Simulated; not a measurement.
# C₆H₁₄CdO₂: single points with varied inputs

Aim: run C₆H₁₄CdO₂ under a spread of inputs, and see what each costs and gives.

Computed with an electronic-structure code, Gaussian basis. Level: the settings change from run to run.

## (1) The geometry

An earlier PBE0-D4 in a triple-zeta def2 set relaxation fixed the geometry. Cd takes a core potential in def2 sets; no spin-orbit term is included.

23 atoms, charge 0, spin multiplicity 1.

Atoms are counted from 1 here; the program's logs count them from 0.

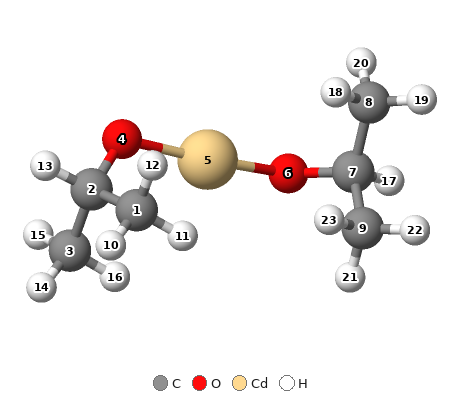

The geometry (carbon grey, oxygen red, cadmium orange, hydrogen white); atoms are numbered from 1 in the order of the file.

## (2) wB97X/STO-3G

Input file in.yaml:

```yaml
crystal:
  periodic: [false, false, false]
  atoms:
    - {symbol: C, position_ang: [-0.283015, 1.855053, -2.001351]}
    - {symbol: C, position_ang: [0.902696, 1.042489, -2.493136]}
    - {symbol: C, position_ang: [0.453067, -0.148495, -3.321701]}
    - {symbol: O, position_ang: [1.744345, 0.659451, -1.441622]}
    - {symbol: Cd, position_ang: [1.052335, -0.524647, -0.026159]}
    - {symbol: O, position_ang: [0.578317, -1.817836, 1.383570]}
    - {symbol: C, position_ang: [-0.191383, -1.397545, 2.475052]}
    - {symbol: C, position_ang: [0.522845, -0.339447, 3.298185]}
    - {symbol: C, position_ang: [-1.571583, -0.928684, 2.046962]}
    - {symbol: H, position_ang: [-0.882177, 2.244417, -2.828981]}
    - {symbol: H, position_ang: [-0.941967, 1.227969, -1.384814]}
    - {symbol: H, position_ang: [0.058186, 2.694882, -1.393143]}
    - {symbol: H, position_ang: [1.512991, 1.692794, -3.139451]}
    - {symbol: H, position_ang: [-0.118102, 0.159512, -4.201771]}
    - {symbol: H, position_ang: [1.316460, -0.728716, -3.652472]}
    - {symbol: H, position_ang: [-0.193717, -0.804833, -2.723028]}
    - {symbol: H, position_ang: [-0.319184, -2.289402, 3.108684]}
    - {symbol: H, position_ang: [0.635166, 0.584298, 2.713646]}
    - {symbol: H, position_ang: [-0.031146, -0.086776, 4.206391]}
    - {symbol: H, position_ang: [1.517704, -0.687137, 3.582654]}
    - {symbol: H, position_ang: [-2.061826, -1.693650, 1.441810]}
    - {symbol: H, position_ang: [-2.209492, -0.701075, 2.905324]}
    - {symbol: H, position_ang: [-1.490501, -0.012600, 1.445351]}
basis:
  gaussian: {orbitals: STO-3G}
hamiltonian: {xc: {name: wB97X}}
output: {forces: true}
```

Command:

```
dft run in.yaml --threads 4 --pin off --events-out ev --progress --plain --max-ram 46080MiB --backend cpu
```

Log (excerpt; [...] marks lines left out):

```text
Functional definition: wB97X
  name "wB97X"
  cite "Chai & Head-Gordon, J. Chem. Phys. 128, 084106 (2008) doi:10.1063/1.2834918"
  cite "Becke, J. Chem. Phys. 107, 8554 (1997) doi:10.1063/1.475007"
[...]
  # The coefficients of nought are those of the uniform gas.
[...]
      + exact_x_lr(omega)
[...]
      + integral(e_c_pw_opposite_spin*poly(b97_u_opposite, 1, cos1, cos2, cos3, cos4))
1148 factors; integrals over basis functions are off by at most 2.8e-4 eV
341 factors; integrals over basis functions are off by at most 6.9e-6 eV
[...]
mean field -157725.27232525 eV, -5796.2968479235 hartree, gradient 2.7e-5 eV, S^2 0.000000; 0 other end points of the search recorded, 0 dependent functions left out
[...]
reference -157725.27229450 eV, -5796.2968467933 hartree; 57, 57 occupied and 24, 24 virtual orbitals, 1148 factors
Total energy: -157725.27229450 eV, -5796.2968467933 hartree
Atom 0 at    -0.283015     1.855053    -2.001351 Å, force    -1.383501     0.606958     0.243198 eV/Å
Atom 1 at     0.902696     1.042489    -2.493136 Å, force     0.299861     0.263598    -0.244893 eV/Å
Atom 2 at     0.453067    -0.148495    -3.321701 Å, force    -0.786436    -1.021792    -0.836364 eV/Å
Atom 3 at     1.744345     0.659451    -1.441622 Å, force     0.672784    -2.409176     4.012605 eV/Å
Atom 4 at     1.052335    -0.524647    -0.026159 Å, force    -0.023546     0.010609     0.000462 eV/Å
[...]
Atom 7 at     0.522845    -0.339447     3.298185 Å, force     0.378455     1.225180     0.846255 eV/Å
Atom 8 at    -1.571583    -0.928684     2.046962 Å, force    -1.325292     0.746210    -0.178511 eV/Å
Atom 9 at    -0.882177     2.244417    -2.828981 Å, force    -0.078023     0.122228    -0.159391 eV/Å
Atom 10 at    -0.941967     1.227969    -1.384814 Å, force    -0.007090    -0.025926     0.076064 eV/Å
Atom 11 at     0.058186     2.694882    -1.393143 Å, force     0.066538     0.194843     0.125738 eV/Å
Atom 12 at     1.512991     1.692794    -3.139451 Å, force     0.140840     0.353341    -0.458942 eV/Å
Atom 13 at    -0.118102     0.159512    -4.201771 Å, force    -0.056564     0.061103    -0.196837 eV/Å
Atom 14 at     1.316460    -0.728716    -3.652472 Å, force     0.187776    -0.127738    -0.089898 eV/Å
Atom 15 at    -0.193717    -0.804833    -2.723028 Å, force     0.003773    -0.055939     0.057566 eV/Å
Atom 16 at    -0.319184    -2.289402     3.108684 Å, force    -0.179279    -0.332387     0.458114 eV/Å
Atom 17 at     0.635166     0.584298     2.713646 Å, force     0.044675     0.030327    -0.057477 eV/Å
Atom 18 at    -0.031146    -0.086776     4.206391 Å, force    -0.075880     0.004837     0.200240 eV/Å
Atom 19 at     1.517704    -0.687137     3.582654 Å, force     0.217838    -0.074531     0.079114 eV/Å
Atom 20 at    -2.061826    -1.693650     1.441810 Å, force    -0.120019    -0.166937    -0.123616 eV/Å
Atom 21 at    -2.209492    -0.701075     2.905324 Å, force    -0.139065    -0.014179     0.165355 eV/Å
Atom 22 at    -1.490501    -0.012600     1.445351 Å, force     0.013803     0.020640    -0.074467 eV/Å
Dipole moment:    -0.161867     0.080768     0.004012 e Å
```

Run time: 4.6 s. Hardware: 4 threads of AMD EPYC 7R13, shared host; peak memory 0.44 GiB.

Largest force 4.733 eV/Å, dipole 0.87 D.

## (3) B2PLYP/def2-TZVP

This run has finite nuclei, a point charge of 2.00 e beside it.

in.yaml: that of step 2 with these lines changed.

```diff
@@ -27,4 +27,3 @@
 basis:
-  gaussian: {orbitals: STO-3G}
-hamiltonian: {xc: {name: wB97X}}
-output: {forces: true}
+  gaussian: {orbitals: def2-TZVP, nuclear_model: gaussian, point_charges: [{charge: 2.00, position_ang: [6.249, -0.689, -0.156]}]}
+hamiltonian: {xc: {name: B2PLYP}}
```

Command:

```
dft run in.yaml --threads 4 --pin off --events-out ev --progress --plain --max-ram 46080MiB --backend cuda --devices 0, --max-vram 37GiB
```

Log (excerpt; [...] marks lines left out):

```text
Functional definition: B2PLYP
  name "B2PLYP"
  cite "Grimme, J. Chem. Phys. 124, 034108 (2006) doi:10.1063/1.2148954"
  cite "Becke, Phys. Rev. A 38, 3098 (1988) doi:10.1103/PhysRevA.38.3098"
  cite "Lee, Yang & Parr, Phys. Rev. B 37, 785 (1988) doi:10.1103/PhysRevB.37.785"
[...]
2680 factors; integrals over basis functions are off by at most 1.1e-3 eV
[...]
mean field -15083.67401405 eV, -554.3147959348 hartree, gradient 2.6e-6 eV, S^2 0.000000; 0 other end points of the search recorded, 0 dependent functions left out
8 core orbitals not correlated: weight in the atoms' cores, before any rotation towards them, 1.000 or more for the frozen orbitals, at most 0.000 for the correlated occupied ones
reference -15083.67425998 eV, -554.3148049728 hartree; 35, 35 occupied and 329, 329 virtual orbitals, 2680 factors
second order -65.94228085 eV of doubles, -0.00000000 eV of singles
Total energy: -15101.47867581 eV, -554.9691051862 hartree
```

Run time: 3.3 s. Hardware: 1 × H100 (card shared with other runs) with 4 threads of AMD EPYC 7R13, shared host; peak host memory 1.7 GiB.

## (4) SPW92/def2-TZVPP

Options: finite nuclei, the search for lower states set to off.

in.yaml: that of step 3 with these lines changed.

```diff
@@ -27,3 +27,5 @@
 basis:
-  gaussian: {orbitals: def2-TZVP, nuclear_model: gaussian, point_charges: [{charge: 2.00, position_ang: [6.249, -0.689, -0.156]}]}
-hamiltonian: {xc: {name: B2PLYP}}
+  gaussian: {orbitals: def2-TZVPP, nuclear_model: gaussian}
+hamiltonian: {xc: {name: SPW92}}
+scf: {lower_state_search: off}
+output: {forces: true}
```

Launched as before.

Log (excerpt; [...] marks lines left out):

```text
Functional definition: SPW92
  name "SPW92"
  cite "Dirac, Proc. Camb. Phil. Soc. 26, 376 (1930) doi:10.1017/S0305004100016108"
  cite "Slater, Phys. Rev. 81, 385 (1951) doi:10.1103/PhysRev.81.385"
  cite "Perdew & Wang, Phys. Rev. B 45, 13244 (1992) doi:10.1103/PhysRevB.45.13244"
[...]
2590 factors; their error is unknown
[...]
mean field -15016.26074449 eV, -551.8374039729 hartree, gradient 4.5e-6 eV, S^2 0.000000; 0 other end points of the search recorded, 0 dependent functions left out
[...]
reference -15016.26080703 eV, -551.8374062711 hartree; 43, 43 occupied and 457, 457 virtual orbitals, 2590 factors
Total energy: -15016.26080703 eV, -551.8374062711 hartree
Atom 0 at    -0.283015     1.855053    -2.001351 Å, force     0.433848    -0.269820    -0.190257 eV/Å
Atom 1 at     0.902696     1.042489    -2.493136 Å, force    -0.528959    -0.381093     0.270491 eV/Å
[...]
Atom 15 at    -0.193717    -0.804833    -2.723028 Å, force    -0.156354    -0.131656     0.223564 eV/Å
Atom 16 at    -0.319184    -2.289402     3.108684 Å, force     0.000207    -0.284767     0.132954 eV/Å
Atom 17 at     0.635166     0.584298     2.713646 Å, force     0.002467     0.207419    -0.218639 eV/Å
Atom 18 at    -0.031146    -0.086776     4.206391 Å, force    -0.159156     0.061340     0.241712 eV/Å
Atom 19 at     1.517704    -0.687137     3.582654 Å, force     0.260213    -0.102924     0.061167 eV/Å
Atom 20 at    -2.061826    -1.693650     1.441810 Å, force    -0.111223    -0.207203    -0.162603 eV/Å
Atom 21 at    -2.209492    -0.701075     2.905324 Å, force    -0.161863     0.059233     0.240872 eV/Å
Atom 22 at    -1.490501    -0.012600     1.445351 Å, force     0.101879     0.237739    -0.164132 eV/Å
Dipole moment:    -0.297443     0.148322     0.007327 e Å
Checks for a lower state left out: stability, starts, cluster_reference, orbital_swaps, neighbouring_geometries, increment
```

It took 3 s on 1 × H100 (card shared with other runs) with 4 threads of AMD EPYC 7R13, shared host; peak host memory 1.1 GiB.

Largest force 0.706 eV/Å, dipole 1.60 D.

## (5) revPBE/def2-mTZVPP

This run has finite nuclei.

in.yaml: that of step 4 with these lines changed.

```diff
@@ -27,5 +27,4 @@
 basis:
-  gaussian: {orbitals: def2-TZVPP, nuclear_model: gaussian}
-hamiltonian: {xc: {name: SPW92}}
-scf: {lower_state_search: off}
+  gaussian: {orbitals: def2-mTZVPP, nuclear_model: gaussian}
+hamiltonian: {xc: {name: revPBE}}
 output: {forces: true}
```

Command:

```
dft run in.yaml --threads 4 --pin off --events-out ev --progress --plain --max-ram 46080MiB --backend cpu
```

Log (excerpt; [...] marks lines left out):

```text
Functional definition: revPBE
  name "revPBE"
  cite "Zhang & Yang, Phys. Rev. Lett. 80, 890 (1998) doi:10.1103/PhysRevLett.80.890"
  cite "Perdew, Burke & Ernzerhof, Phys. Rev. Lett. 77, 3865 (1996) doi:10.1103/PhysRevLett.77.3865"
[...]
2587 factors; their error is unknown
[...]
mean field -15111.47567884 eV, -555.3364882713 hartree, gradient 1.6e-5 eV, S^2 0.000000; 0 other end points of the search recorded, 0 dependent functions left out
[...]
reference -15111.47575129 eV, -555.3364909338 hartree; 43, 43 occupied and 222, 222 virtual orbitals, 2587 factors
Total energy: -15111.47575129 eV, -555.3364909338 hartree
Atom 0 at    -0.283015     1.855053    -2.001351 Å, force    -0.215164     0.180644     0.039557 eV/Å
Atom 1 at     0.902696     1.042489    -2.493136 Å, force    -0.215561     0.108240    -0.297827 eV/Å
[...]
Atom 13 at    -0.118102     0.159512    -4.201771 Å, force    -0.151301     0.056076    -0.260852 eV/Å
Atom 14 at     1.316460    -0.728716    -3.652472 Å, force     0.215159    -0.169851    -0.107121 eV/Å
Atom 15 at    -0.193717    -0.804833    -2.723028 Å, force    -0.153903    -0.168405     0.121109 eV/Å
Atom 16 at    -0.319184    -2.289402     3.108684 Å, force    -0.018044    -0.267580     0.157196 eV/Å
Atom 17 at     0.635166     0.584298     2.713646 Å, force     0.037378     0.225454    -0.117170 eV/Å
Atom 18 at    -0.031146    -0.086776     4.206391 Å, force    -0.125957     0.082060     0.267959 eV/Å
Atom 19 at     1.517704    -0.687137     3.582654 Å, force     0.268680    -0.071600     0.094572 eV/Å
Atom 20 at    -2.061826    -1.693650     1.441810 Å, force    -0.155898    -0.191055    -0.158651 eV/Å
Atom 21 at    -2.209492    -0.701075     2.905324 Å, force    -0.204278     0.057811     0.221741 eV/Å
Atom 22 at    -1.490501    -0.012600     1.445351 Å, force    -0.007696     0.205235    -0.132153 eV/Å
Dipole moment:    -0.277456     0.138370     0.006831 e Å
```

Run time: 3.9 s. Hardware: 4 threads of AMD EPYC 7R13, shared host; peak memory 0.48 GiB.

Largest force 0.967 eV/Å, dipole 1.49 D.

(Continued in part 2 of 2.)
